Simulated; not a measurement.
**Single-point calculation of C2H4N (charge −1)**

- system: C2H4N, charge −1
- method: RKS B3LYP-D4/def2-TZVPPD

The geometry comes from this level: PBE0-D4/def2-TZVPD.

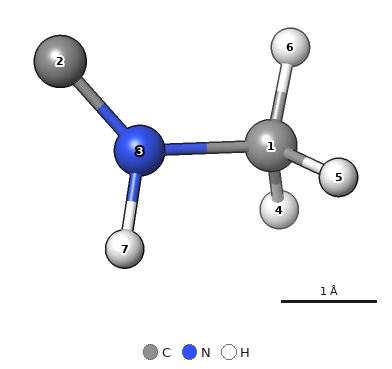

**Figure 1.** The input geometry (ball-and-stick view, seen at a tilt; atoms are numbered from 1 in the order of the input).

### Key numbers

| quantity | value |
| --- | --- |
| outcome | converged |
| total energy | −3627.0940 eV |
| mean-field energy | −3626.9150 eV |
| dispersion energy | −0.1791 eV |
| SCF solution under orbital rotations | stable |
| hardware | 2 threads of Arm Neoverse V1, 95 GiB of memory available, shared host |
| wall time | 2.4 s (CPU time 4.4 s) |
| peak memory | 0.27 GiB |

### Input
```yaml
crystal:
  periodic: [false, false, false]
  atoms:
    - {symbol: C, position_ang: [-0.521442, 0.331166, -0.173063]}
    - {symbol: C, position_ang: [0.987838, -0.741765, 1.471937]}
    - {symbol: N, position_ang: [0.664844, -0.429378, 0.292466]}
    - {symbol: H, position_ang: [-1.113505, -0.290027, -0.863852]}
    - {symbol: H, position_ang: [-0.195337, 1.233723, -0.714095]}
    - {symbol: H, position_ang: [-1.112240, 0.600558, 0.706592]}
    - {symbol: H, position_ang: [1.217359, -0.671853, -0.607459]}
basis:
  gaussian: {orbitals: "def2-TZVPPD.json"}
total_charge: -1
hamiltonian: {xc: {name: B3LYP}, dispersion: d4}
```

Launch command:
```bash
dft run in.yaml --threads 2 --pin off --events-out ev --progress --plain --max-ram 4352MiB
```

### What the program printed
```
Functional definition: B3LYP
  name "B3LYP"
  cite "Stephens, Devlin, Chabalowski & Frisch, J. Phys. Chem. 98, 11623 (1994) doi:10.1021/j100096a001"
  cite "Becke, Phys. Rev. A 38, 3098 (1988) doi:10.1103/PhysRevA.38.3098"
  cite "Lee, Yang & Parr, Phys. Rev. B 37, 785 (1988) doi:10.1103/PhysRevB.37.785"
  cite "Vosko, Wilk & Nusair, Can. J. Phys. 58, 1200 (1980) doi:10.1139/p80-159"
  parameter a0 = 0.2
  parameter ax = 0.72
  parameter ac = 0.81
  exchange = (1 - a0 - ax)*slater_x + ax*b88_x + a0*exact_x
  correlation = (1 - ac)*vwn_rpa_c + ac*lyp_c
763 factors; their error is unknown
mean field evaluation 1: about -3622.6736 eV, gradient 3.8e1 eV
mean field evaluation 2: about -3592.7247 eV, gradient 8.8e1 eV
mean field evaluation 4: about -3626.7115 eV, gradient 9.4e0 eV
mean field evaluation 8: about -3626.9202 eV, gradient 5.2e-2 eV
mean field evaluation 16: about -3626.9147 eV, gradient 1.1e-4 eV
mean field -3626.91474250 eV, -133.2866583758 hartree, gradient 1.1e-5 eV, S^2 0.000000; 0 other end points of the search recorded, 0 dependent functions left out
reference -3626.91496379 eV, -133.2866665080 hartree; 12, 12 occupied and 167, 167 virtual orbitals, 763 factors
Total energy: -3627.09402503 eV, -133.2932468871 hartree
```
